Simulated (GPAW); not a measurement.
# Cu K edge of Cu2Se (Berzelianite, F-43m): cell size and cost

How large a supercell does the Cu K edge of Cu2Se (Berzelianite, F-43m) need, and what does it cost? The absorber has 4 Cu at 2.53 Å and 6 Se at 2.92 Å (10-fold, site symmetry -43m).

The runs were made apart and are set side by side; the one with the holes farthest apart serves as the reference. All curves get a further Gaussian of 1.5 eV full width, so that line shapes and meshes matter less.

The database entry behind the starting cell is an old determination (1945), so it need not match the best structure at ambient conditions.

### 1. Cost and result by level

| run | hole distance (Å) | k mesh | core time | raw zero (eV) | zero less the added terms (eV) | r.m.s. from the reference after the best shift (%) |
| --- | --- | --- | --- | --- | --- | --- |
| GPAW PBE, 12 atoms | 5.8 | 5×5×5 | 2.2 min | 9009.8 | 8979.9 | 4 |
| GPAW PBE, 18 atoms | 7.2 | 4×5×5 | 40 min | 9009.8 | 8979.9 | - |

Times are from shared hosts. The zero: total-energy differences, less 29.9 eV, the free-atom term for the hole's spin; uncertain by a few eV.

```
E (eV)  GPAW PBE, 12 atoms  GPAW PBE, 18 atoms
  -2.0                0.01                0.00
  -0.5                0.14                0.10
   1.0                0.46                0.48
   2.5                0.89                0.88
   4.0                1.37                1.42
   5.5                1.29                1.21
   7.0                1.08                1.08
   8.5                0.84                0.91
  10.0                0.80                0.85
  11.5                0.82                0.83
  13.0                0.89                0.82
  14.5                0.96                0.95
  16.0                1.13                1.09
  17.5                1.27                1.23
  19.0                1.22                1.28
  20.5                0.99                1.04
  22.0                0.77                0.79
  23.5                0.78                0.76
  25.0                0.89                0.85
  26.5                0.96                0.94
  28.0                1.03                1.02
  29.5                1.08                1.05
  31.0                1.02                1.03
```

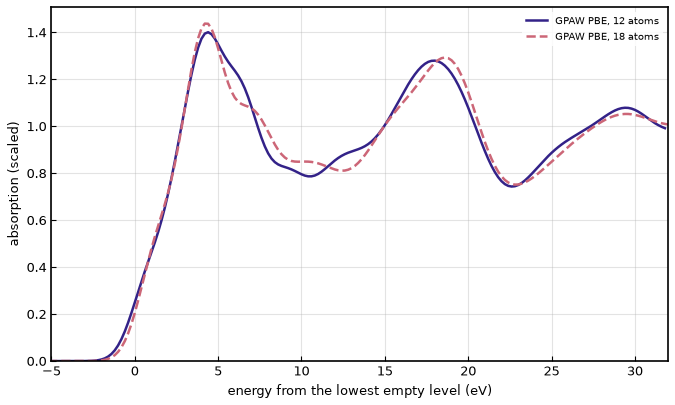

The spectra after the common broadening.

### 2. Reading

The smallest cell differs from the reference by 4 % r.m.s. after a shift of 0.0 eV at 0.056 of its cost, so it already gives the shape. Its highest intensity below 24 eV lies at 4.4 eV against 4.2 eV. Whether the reference itself is converged wasn't tested.

The script folds with a Gaussian, whereas the core hole's own line is a Lorentzian, so the onset is too steep and the first peak too high. Lifetime broadening is put in by hand, and intensities beyond about 20 eV depend on it. Some cells keep the holes under 6.5 Å apart, so shapes are probably not fully converged. Cu2Se (Berzelianite, F-43m) and Cu2Se (Berzelianite, F-43m) have several inequivalent sites of the absorber; only the listed one is shown, while a measurement adds them all. The structures are entries of the Crystallography Open Database, used as given.

Measured cost of this study's runs, whether or not they are used above (GPAW, PBE, Cu2Se, cutoff 430 eV), on shared hosts:

| run | atoms | k-mesh | spectrum's k-mesh | empty bands | core hole | hardware | runs | wall time |
| --- | --- | --- | --- | --- | --- | --- | --- | --- |
| SCF | 3 | 7×7×7 | – | – | – | 4 MPI ranks of Arm Neoverse V2 | 1 | 5.4 s |
| SCF | 18 | 4×4×4 | – | – | – | 4 MPI ranks of Arm Neoverse V2 | 1 | 2 min |
| core-level spectrum | 18 | 4×4×4 | 4×5×5 | 180 | XCH | 4 MPI ranks of Arm Neoverse V2 | 1 | 10 min |
| SCF | 3 | 7×7×7 | – | – | – | 4 MPI ranks of AMD EPYC 9R14 (Zen 4) | 1 | 6.1 s |
| SCF | 12 | 4×4×4 | – | – | – | 4 MPI ranks of AMD EPYC 9R14 (Zen 4) | 3 | 14 to 15 s each |
| core-level spectrum | 12 | 4×4×4 | 5×5×5 | 121 | XCH | 4 MPI ranks of AMD EPYC 9R14 (Zen 4) | 1 | 34 s |
| SCF | 12 | 5×5×5 | – | – | – | 4 MPI ranks of AMD EPYC 9R14 (Zen 4) | 1 | 14 s |

[Logs are printed without paths, hosts, clocks, repeated set-up lines and the standing remarks that a program may print on its own settings, such as how far it seeks lower states.]

[Hosts, paths, dates, database ids (printed as entryN), source tags and the programs' standing remarks are cut or masked in the printed files.]
